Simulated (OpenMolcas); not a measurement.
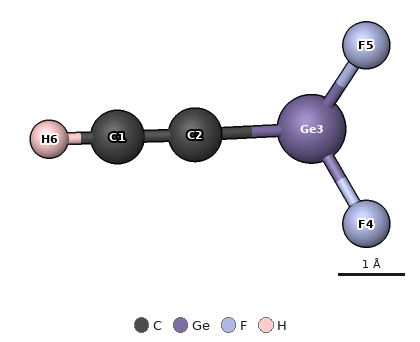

**Figure 1.** The structure (ball-and-stick view, seen at a tilt; atoms are numbered from 1 in the order of the input). Sticks mark near contacts.

**Single-point calculation of C₂HF₂Ge (part 1 of 2)**

System: C₂HF₂Ge, multiplicity 2, SMILES C#[C][Ge]([F])[F].
Method: M06-2X/6-31G*, UKS (OpenMolcas 26.06).

The geometry comes from this level: PBE0-D4/def2-TZVP.

**Input file**
```
* C2HF2Ge Kohn-Sham DFT
&GATEWAY
BasLib=$CurrDir
Coord=input.xyz
Basis=6-31Gs
Group=NoSym
&SEWARD
GridInput
Grid=UltraFine
End of Grid
&SCF
UHF
Spin=2
KSDFT=M062X
Thresholds=1e-10 1e-07 1e-07 1e-05
PrOrbitals=1 1
```

**File input.xyz**
```
6

C     -0.190100     0.518400     1.692900
C     -0.131400     0.204200     0.530300
Ge    -0.289600    -0.139700    -1.323100
F     -0.276600    -1.850600    -1.565100
F      1.142900     0.424100    -2.108200
H     -0.213200     0.779700     2.727000
```

Run as:
```bash
export MOLCAS_MEM=1860
pymolcas mol.input > mol.log
```

**The program's output**
```
--- Start Module: gateway ---

                                              &GATEWAY

                       available to each process: 1.9 GB of memory, 1 thread

 Basis Set     1 Label: C.6-31GS
 Basis set is read from library:.
 basistype.tbl is not found

 Basis Set     2 Label: GE.6-31GS
 Basis set is read from library:.
 basistype.tbl is not found

 Basis Set     3 Label: F.6-31GS
 Basis set is read from library:.
 basistype.tbl is not found

 Basis Set     4 Label: H.6-31GS
 Basis set is read from library:.
 basistype.tbl is not found

++    Symmetry information:
      ---------------------

                    Character Table for C1

                             E
                    a        1  x, y, xy, Rz, z, xz, Ry, yz, Rx, I
--

++    Basis set information:
      ----------------------

      Basis set label: C.6-31GS.........

      Electronic valence basis set:
      ------------------
      Associated Effective Charge   6.000000 au
      Associated Actual Charge      6.000000 au
      Nuclear Model: Point charge

      Shell  nPrim  nBasis  Cartesian Spherical Contaminant
         s      10       3        X
         p       4       2        X
         d       1       1                 X

      Basis set label: GE.6-31GS.........

      Electronic valence basis set:
      ------------------
      Associated Effective Charge  32.000000 au
      Associated Actual Charge     32.000000 au
      Nuclear Model: Point charge

      Shell  nPrim  nBasis  Cartesian Spherical Contaminant
         s      22       5        X
         p      16       4        X
         d       5       3                 X

      Basis set label: F.6-31GS.........

      Electronic valence basis set:
      ------------------
      Associated Effective Charge   9.000000 au
      Associated Actual Charge      9.000000 au
      Nuclear Model: Point charge

      Shell  nPrim  nBasis  Cartesian Spherical Contaminant
         s      10       3        X
         p       4       2        X
         d       1       1                 X

      Basis set label: H.6-31GS.........

      Electronic valence basis set:
      ------------------
      Associated Effective Charge   1.000000 au
      Associated Actual Charge      1.000000 au
      Nuclear Model: Point charge

      Shell  nPrim  nBasis  Cartesian Spherical Contaminant
         s       4       2        X
--

++    Molecular structure info:
      -------------------------

                    ************************************************
                    **** Cartesian Coordinates / bohr, angstrom ****
                    ************************************************

     Center  Label                x              y              z                     x              y              z
        1      C1              -0.359237       0.979634       3.199117             -0.190100       0.518400       1.692900
        2      C2              -0.248310       0.385882       1.002122             -0.131400       0.204200       0.530300
        3      GE3             -0.547265      -0.263995      -2.500297             -0.289600      -0.139700      -1.323100
        4      F4              -0.522698      -3.497127      -2.957610             -0.276600      -1.850600      -1.565100
        5      F5               2.159768       0.801433      -3.983921              1.142900       0.424100      -2.108200
        6      H6              -0.402890       1.473419       5.153283             -0.213200       0.779700       2.727000

                    ***************************************
                    *    InterNuclear Distances / bohr    *
                    ***************************************

               1 C1            2 C2            3 GE3           4 F4            5 F5            6 H6
    1 C1       0.000000
    2 C2       2.278516        0.000000
    3 GE3      5.836548        3.574724        0.000000
    4 F4       7.614027        5.552705        3.265407        0.000000
    5 F5       7.614012        5.552670        3.265624        5.169773        0.000000
    6 H6       2.016059        4.294039        7.849633        9.513531        9.513531        0.000000

                    *******************************************
                    *    InterNuclear Distances / angstrom    *
                    *******************************************

               1 C1            2 C2            3 GE3           4 F4            5 F5            6 H6
    1 C1       0.000000
    2 C2       1.205739        0.000000
    3 GE3      3.088568        1.891662        0.000000
    4 F4       4.029170        2.938365        1.727979        0.000000
    5 F5       4.029162        2.938346        1.728094        2.735726        0.000000
    6 H6       1.066852        2.272308        4.153847        5.034344        5.034344        0.000000

                    **************************************
                    *    Valence Bond Angles / degree    *
                    **************************************
                          Atom centers                 Phi
                      2 C2       1 C1       6 H6       178.19
--

            Nuclear Potential Energy            338.43949497 au

--- Stop Module: gateway /rc=_RC_ALL_IS_WELL_ ---

--- Start Module: seward ---

                                              &SEWARD

                       available to each process: 1.9 GB of memory, 1 thread

               SEWARD will generate:
                  Multipole Moment integrals up to order  2
                  Kinetic Energy integrals
                  Nuclear Attraction integrals (point charge)
                  One-Electron Hamiltonian integrals
                  Velocity integrals
                  Orbital angular momentum around ( -0.1245  -0.3860  -1.9068 )
                  Velocity quadrupole around ( -0.1245  -0.3860  -1.9068 )
                  Two-Electron Repulsion integrals

                   Integrals are discarded if absolute value <: 1.00E-14
                   Integral cutoff threshold is set to       <: 1.00E-16

            Nuclear Potential Energy            338.43949497 au

      Basis set specifications :
      Symmetry species         a
      Basis functions           90

--- Stop Module: seward /rc=_RC_ALL_IS_WELL_ ---
--- Module seward spent 5 seconds ---

--- Start Module: scf ---

                                                &SCF

                       available to each process: 1.9 GB of memory, 1 thread

++    Input section:
      --------------

      Header of the integral files:

      Cartesian coordinates in angstrom:
      -----------------------------------------------------
      No.  Label        X            Y            Z
      -----------------------------------------------------
       1   C1        -0.19010000   0.51840000   1.69290000
       2   C2        -0.13140000   0.20420000   0.53030000
       3   GE3       -0.28960000  -0.13970000  -1.32310000
       4   F4        -0.27660000  -1.85060000  -1.56510000
       5   F5         1.14290000   0.42410000  -2.10820000
       6   H6        -0.21320000   0.77970000   2.72700000
      -----------------------------------------------------
      Nuclear repulsion energy =  338.43949497
--

++    Orbital specifications:
      -----------------------

      Symmetry species               1
                                     a
      Frozen orbitals                0
      Occupied orbitals alpha       32
      Occupied orbitals beta        31
      Secondary orbitals alpha      58
      Secondary orbitals beta       59
      Deleted orbitals               0
      Total number of orbitals      90
      Number of basis functions     90
--

      Molecular charge                           0.000

      Numerical integration parameters
      --------------------------------
      Radial quadrature type:                         MHL
      Size of radial grid:                            99
      Lebedev angular grid:                           41
      Angular grid pruned with the crowding factor:  1.00E+10
                                 and fading factor:  1.00E+01
      Screening threshold for integral computation:   1.00E-11
      Radial quadrature accuracy:                     1.00E-25
      Maximum batch size:                             128
      AO values are stored on disk
      The same grid will be used for all iterations.

      DFT functional specifications
      -----------------------------
      Using Libxc version: 6.2.2
      Please cite the following reference:
      S. Lehtola, C. Steigemann, M. J.T. Oliveira, and M. A.L. Marques.,  SoftwareX 7, 1–5 (2018) doi:10.1016/j.softx.2017.11.002

      * Minnesota M06-2X hybrid exchange functional
        - Y. Zhao and D. G. Truhlar.,  Theor. Chem. Acc. 120, 215 (2008) doi:10.1007/s00214-007-0310-x
      * Minnesota M06-2X correlation functional
        - Y. Zhao and D. G. Truhlar.,  Theor. Chem. Acc. 120, 215 (2008) doi:10.1007/s00214-007-0310-x

++    Optimization specifications:
      ----------------------------

      SCF Algorithm: Conventional USCF
      D(i)-D(i-1) density differences are used
      Number of density matrices in core                 5
      Maximum number of NDDO SCF iterations            400
      Maximum number of HF SCF iterations              400
      Threshold for SCF energy change             1.00E-10
      Threshold for density matrix                1.00E-07
      Threshold for Fock matrix                   1.00E-07
      Threshold for linear dependence             1.00E-09
      Threshold at which DIIS is turned on        1.50E-01
      Maximum depth in the DIIS procedure                5
      Maximum depth in the BFGS Hessian update          30
      Threshold at which QNR/C2DIIS is turned on  7.50E-02
      Threshold for Norm(delta) (QNR/C2DIIS)      1.00E-05
      All orbitals punched on: UHFORB
--

      Input vectors read from INPORB
      Orbital file label: *Guess orbitals

++ Convergence information
                               UHF M062X      iterations: Energy and convergence statistics

Iter     Tot. M062X      One-elec.       Two-elec.     Energy      Max Dij or  Max Fij      DNorm      TNorm      AccCon     Time
         Energy          Energy          Energy        Change      Delta Norm                                                in Sec.

 The total and one-electron energies are shifted by a value of      2000. a.u.
```

Timing: the OpenMolcas run behind this (6 atoms in its input) took 55 s (wall time) on one thread of Intel Xeon Platinum 8259CL (Skylake/Cascade Lake). The host was shared, so the time is rough.
